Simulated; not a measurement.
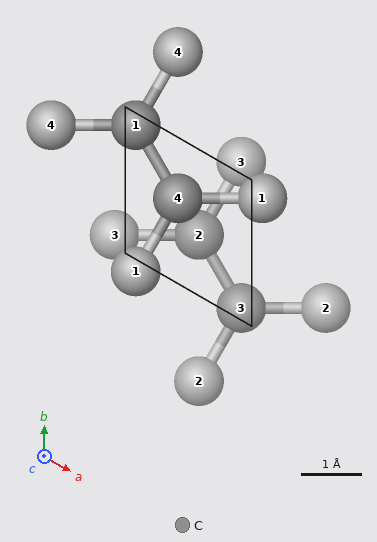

Figure 1. The structure (ball-and-stick view of the cell of the calculation, along the c axis; neighbours outside the cell are drawn fainter; atoms are numbered from 1 in the order of the input). Near neighbours in the crystal (not all of them lie inside the picture): C has 3 C at 1.42 Å.

Single-point calculation, with input and output: C

C (Cmme, 4 atoms in the cell), computed with DFT PBE, scalar-relativistic, plane waves, PAW, no spin polarisation.

The structure derives from a Materials Project entry. It belongs to a series of runs on one base structure; here: mixing beta: 0.05. Figures and captions count atoms from 1; the log counts them from 0 in places.

The input:
```yaml
crystal:
  lattice:
    - [1.22804797, -2.12706182, 0.0]
    - [1.22804797, 2.12706182, 0.0]
    - [0.0, 0.0, 7.17326776]
  atoms:
    - { symbol: C, position: [0.08337946, 0.91662054, 0.7531376] }
    - { symbol: C, position: [0.58337946, 0.41662054, 0.2468624] }
    - { symbol: C, position: [0.91662054, 0.08337946, 0.2468624] }
    - { symbol: C, position: [0.41662054, 0.58337946, 0.7531376] }
basis:
  ecutwfc: 420
kpoints:
  mp_grid: { grid: [18, 18, 6] }
hamiltonian:
  xc: pbe
scf:
  occupations: { method: gaussian, width: 0.1 }
  mixing: { beta: 0.05 }
  max_iter: 120
  lower_state_search: "off"
  initial_density: { chi_scale: 0, normalization: atom }
output:
  forces: true
  stress: true
  eigenvalues: true
```

Run on 1 thread of Intel Xeon @ 2.50GHz (Skylake/Cascade Lake), 64 GiB of memory available, shared host.

Run as:
```bash
dft run input.yaml --threads 1 --pin off --max-ram 2560MiB --backend cpu --events-out ev --progress --plain --runs-dir out
```

Log:
```
Engine: dft, x86_64-unknown-linux-gnu
Pseudopotentials: kind: paw
Pseudopotential: C, paw, valence charge 4, recommended cutoff 420 eV (normal), C.paw
Functional definition: PBE
  parameter kappa = 0.804
  parameter beta = 0.06672455060314922
  exchange = pbe_x(kappa = kappa, mu = beta*pi^2/3)
  correlation = pbe_c(beta = beta)
Crystal: 4 atoms, lattice volume = 37.475 Å³
Basis set: ecut = 420 eV, 713 PW (Γ), exchange–correlation on 36×36×96 points (8 copies of the dense FFT grid, shifted against one another)
Bands: 12, of which v1, the nominal top of the filled ones, is band 8 counted from 1 (7 counted from 0)
Symmetry: 8 space group operations
Space group: Cmme (ITA 67), of the structure as read, at distance tolerance 3.3e-5 Å
k-points: 364 of 1944
Non-local potential: C, projectors of the file, l = 0: 2, l = 1: 2, l = 2: 1
PAW form: soft (Blöchl's): semilocal exchange-correlation on the pseudo side does not see the compensation charge
PAW one-centre angular grid: C, 110 points (default); XC on 64 Gauss nodes
Initial density: superposition of atomic densities (neutral atoms: chi_scale 0, normalization atom)
Initial wavefunctions: pseudopotential atomic-orbital guess
Functional: x = pbe(κ = 0.804, μ = 0.2195149727645171), c = pbe(β = 0.06672455060314922)
SCF iter   1: F=—  HF=-1005.911551 eV  |F-HF|=—  |Δ(HF+E_count)|=         —  Δρ=1.28e-1  dr2=5.43e0  ethr=3.10e-3  ⟨swp⟩=5.4  Hψ=24625  notcnv=0
preconditioner: auto → none  [metal: Δε(μ)=0.019 eV  Ē_g=16.446 eV  σ=0.100 eV  W_gap=0.11  n_scr=4 (ndim 8)  ℏωp=24.3 eV  f_vac=0.000  D(μ)=0.11/eV (n_scr^D=0)  sad-step TF]
SCF iter   2: F=—  HF=-1005.762442 eV  |F-HF|=—  |Δ(HF+E_count)|=   1.49e-1  Δρ=1.23e-1  dr2=5.04e0  ethr=3.10e-3  ⟨swp⟩=1.0  Hψ=7280  notcnv=0
SCF iter   3: F=—  HF=-1003.776302 eV  |F-HF|=—  |Δ(HF+E_count)|=    1.99e0  Δρ=1.58e-2  dr2=1.50e-1  ethr=3.10e-3  ⟨swp⟩=3.7  Hψ=14235  notcnv=0
SCF iter   4: F=—  HF=-1003.739102 eV  |F-HF|=—  |Δ(HF+E_count)|=   3.72e-2  Δρ=4.84e-3  dr2=4.22e-3  ethr=9.40e-4  ⟨swp⟩=3.0  Hψ=11340  notcnv=0
SCF iter   5: F=—  HF=-1003.743671 eV  |F-HF|=—  |Δ(HF+E_count)|=   4.57e-3  Δρ=7.31e-4  dr2=7.74e-4  ethr=2.64e-5  ⟨swp⟩=2.6  Hψ=7946  notcnv=0
SCF iter   6: F=—  HF=-1003.743560 eV  |F-HF|=—  |Δ(HF+E_count)|=   1.11e-4  Δρ=3.64e-4  dr2=1.55e-4  ethr=4.84e-6  ⟨swp⟩=2.1  Hψ=6060  notcnv=0
SCF iter   7: F=—  HF=-1003.743531 eV  |F-HF|=—  |Δ(HF+E_count)|=   2.82e-5  Δρ=6.63e-5  dr2=4.29e-6  ethr=9.69e-7  ⟨swp⟩=2.9  Hψ=6293  notcnv=0
SCF iter   8: F=—  HF=-1003.743558 eV  |F-HF|=—  |Δ(HF+E_count)|=   2.69e-5  Δρ=5.92e-6  dr2=1.95e-8  ethr=6.25e-10  ⟨swp⟩=5.3  Hψ=27548  notcnv=0
SCF iter   9: F=-1003.743558 eV  HF=-1003.743558 eV  |F-HF|=7.66e-10  |Δ(HF+E_count)|=   1.43e-8  Δρ=1.12e-6  dr2=4.65e-10  ethr=1.22e-10  ⟨swp⟩=2.2  Hψ=14503  notcnv=0
SCF 1 converged in 9 iterations: F = -1003.743558 eV  dr2 = 4.65e-10
  greatest PAW one-centre occupation: 0.675 electrons in one spin orbital (limit 2), on the C atom at site 3 (counted from 0), in its partial waves of l = 0
```

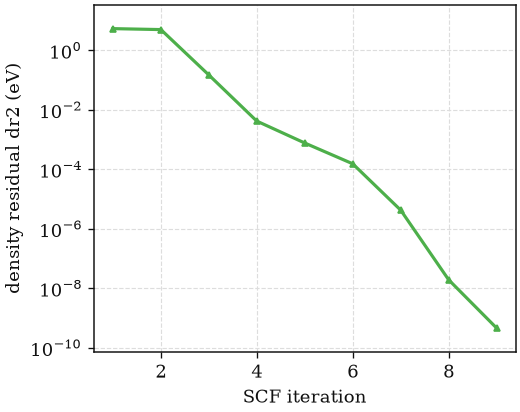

Figure 2. Convergence of the self-consistent field: density residual dr2 against the SCF iteration. The residual falls at every step.

```
SCF converged after 9 iterations
Free energy (F): -1003.743558 eV
Harris-Foulkes:  -1003.743558 eV  (|F-HF|=7.66e-10)
Internal energy: -1003.743150 eV  (E = F + TS)
E sigma→0 (E₀):  -1003.743354 eV
Entropy (-TS):   -0.000409 eV (-0.102 meV/atom)
Fermi energy:    6.346386 eV
--- Per-component energies (eV) ---
  E_band       = -45.290195
  E_kinetic    = 364.887490
  E_local      = -688.542520  (includes V_loc(G=0)·N_el)
  E_nonlocal   = 109.528569
  E_hartree    = 217.177296
  E_xc         = -192.335734
  E_vxc        = -238.146429  (∫ρ·V_xc dr)
  E_paw        = -397.504894  (= ΣΔE_a)
  E_vpaw       = -27.371398  (= ΣTr[D̂ρ^β])
  E_aug_tail   = 0.000029  (compensation charges beyond the density's cutoff)
  E_ewald      = -416.953384
  E_smearing   = -0.000409  (= −TS)
  E_closure    = 0.000000  (closes the sum)
  Σ components = -1003.743558   (vs F -1003.743558, Δ=0.00e0)
--- Forces (eV/Å), atoms counted from 1 ---
  atom   1  C      0.00000000     0.02476875    -0.00842512
  atom   2  C      0.00000000     0.02476875     0.00842512
  atom   3  C     -0.00000000    -0.02476875     0.00842512
  atom   4  C     -0.00000000    -0.02476875    -0.00842512
  max |Σ_I F_I| component: 6.94e-18 eV/Å
--- Stress (GPa, compression-positive) ---
        4.855535      -0.000000      -0.000000
       -0.000000       4.703004      -0.000000
       -0.000000      -0.000000       1.686828
  P = ⅓ Tr σ = 3.7485 GPa (37.485 kbar)
--- Band table (eV; the first three rows and the last of 364) ---
  k-point 0: bands = ["-13.3415", "-13.1660", "-1.9924", "-0.6141", "3.3165", "3.3220", "3.3230", "3.3408", "10.1157", "14.7366", "14.7696", "14.7896"]
  k-point 1: bands = ["-13.3303", "-13.1781", "-1.9129", "-0.7227", "3.3169", "3.3222", "3.3246", "3.3398", "10.3852", "14.7406", "14.7709", "14.7887"]
  k-point 2: bands = ["-13.2997", "-13.2105", "-1.6894", "-1.0025", "3.3179", "3.3210", "3.3275", "3.3366", "11.1424", "13.5955", "14.7494", "14.7742"]
  k-point 363: bands = ["-7.9645", "-7.9503", "-6.9670", "-6.9562", "-0.0978", "-0.0941", "3.9279", "4.0043", "7.9827", "8.0524", "13.8420", "13.8660"]
```

Results in brief:

| quantity | value |
| --- | --- |
| outcome | converged |
| space group (tolerance 0.01 Å) | Cmme (67) |
| electrons treated | 16 |
| free energy | −1003.7436 eV |
| Fermi energy | 6.346 eV |
| gap on the k-point mesh | 0.02 eV |
| pressure | 3.75 GPa |
| largest force (length of the vector) | 0.026 eV/Å |
| wall time | 10 s |
| peak memory | 0.44 GiB |
